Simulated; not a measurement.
# MoRu5: the cost of one run

Method: DFT PBE, scalar-relativistic, plane waves, PAW, unless a step names another level.

## (1) The starting structure

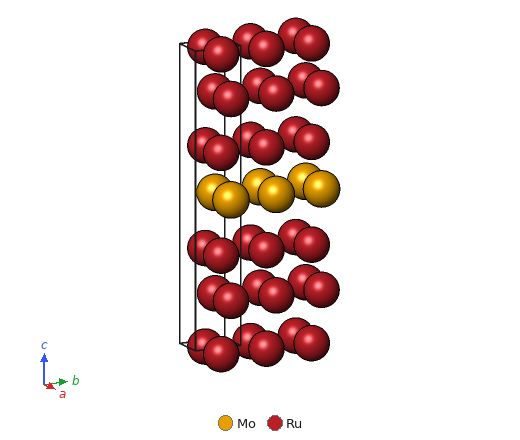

Start, viewed slightly off an axis; molybdenum amber, ruthenium red. 2×3×1 cells are drawn. Atoms on the faces are drawn again on the opposite ones.

As a file:

```
Mo Ru
1.0
     2.73834    0.00000    0.00000
    -1.36917    2.37147    0.00000
     0.00000    0.00000   13.03453
Mo Ru
1 5
Cartesian
  0.0000 1.5810 6.5173
  1.3692 0.7905 0.0000
  1.3692 0.7905 4.2850
  1.3692 0.7905 8.7495
  0.0000 1.5810 10.9065
  0.0000 1.5810 2.1281
```

It is the end of an earlier relaxation with the same method, from a generated guess; it is a trial structure. At a tolerance of 0.05 Å it has space group P-6m2 (No. 187); it has 14.11 Å³/atom, an uncorrected energy of +0.03 eV/atom over the elements.

## (2) Bands, states and charges

Contents of input.yaml:

```yaml
crystal:
  lattice:
    - [2.7383420434, 0.0, 0.0]
    - [-1.3691710217, 2.3714737738, 0.0]
    - [0.0, 0.0, 13.0345324126]
  atoms:
    - { symbol: Mo, position: [0.3333333333, 0.6666666667, 0.5] }
    - { symbol: Ru, position: [0.6666666667, 0.3333333333, 0.0] }
    - { symbol: Ru, position: [0.6666666667, 0.3333333333, 0.3287426822] }
    - { symbol: Ru, position: [0.6666666667, 0.3333333333, 0.6712573178] }
    - { symbol: Ru, position: [0.3333333333, 0.6666666667, 0.83673746] }
    - { symbol: Ru, position: [0.3333333333, 0.6666666667, 0.16326254] }
basis:
  ecutwfc: 420
kpoints:
  mp_grid: { grid: [18, 18, 4] }
  band_path:
    path:
      - [[0.0, 0.0, 0.0], [0.5, 0.0, 0.0], [0.33333333, 0.33333333, 0.0], [0.0, 0.0, 0.0], [0.0, 0.0, 0.5], [0.5, 0.0, 0.5], [0.33333333, 0.33333333, 0.5], [0.0, 0.0, 0.5]]
      - [[0.5, 0.0, 0.5], [0.5, 0.0, 0.0]]
      - [[0.33333333, 0.33333333, 0.5], [0.33333333, 0.33333333, 0.0]]
    npoints: 14
hamiltonian:
  xc: pbe
scf:
  occupations: { method: gaussian, width: 0.1 }
  n_extra_bands: 15
output:
  forces: true
  stress: true
  eigenvalues: true
  populations: true
  dos: { projected: true, de: 0.02, nscf_kmesh: { grid: [22, 22, 5] } }
  bader: true
  write_density: true
  write_potential: true
  elf: true
  volumetric_format: npy
```

Command:

```bash
dft run input.yaml --threads 1 --pin off --max-ram 2560MiB --backend cpu --events-out ev --progress --plain --runs-dir out
```

What time and memory should one allow on 1 thread of Intel Xeon Platinum 8259CL at 2.50GHz (Skylake/Cascade Lake), shared host?

About 2.8 min, with a peak of 0.86 GiB.
